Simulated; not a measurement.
# How CaS expands on heating

Oldhamite (CaS), cubic, space group Fm3̄m (No. 225), a = 5.787 Å. Computed with RPBE phonons from the program in the quasi-harmonic approximation.

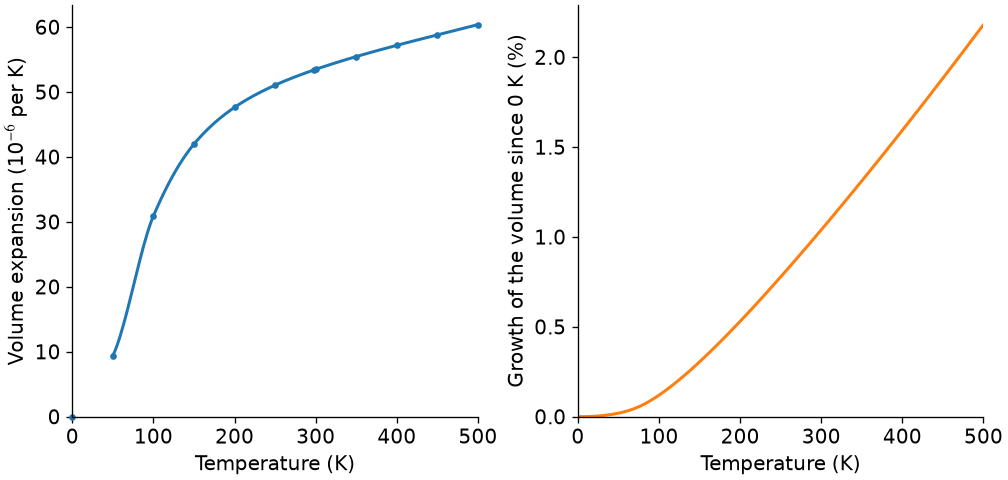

At 300 K the volume grows by 53.5 × 10⁻⁶ per kelvin, which is 17.8 × 10⁻⁶ for a length. From 0 to 500 K the volume grows by 2.18 % in all. These are quasi-harmonic values: phonons at several volumes, no other anharmonic effects.

Measured cost: 15 min on 2 threads of Arm Neoverse V2, shared host (DFPT phonons and thermal expansion, RPBE, CaS, 2 atoms, k-mesh 8×8×8, cutoff 487.2 eV, q-mesh 4×4×4).
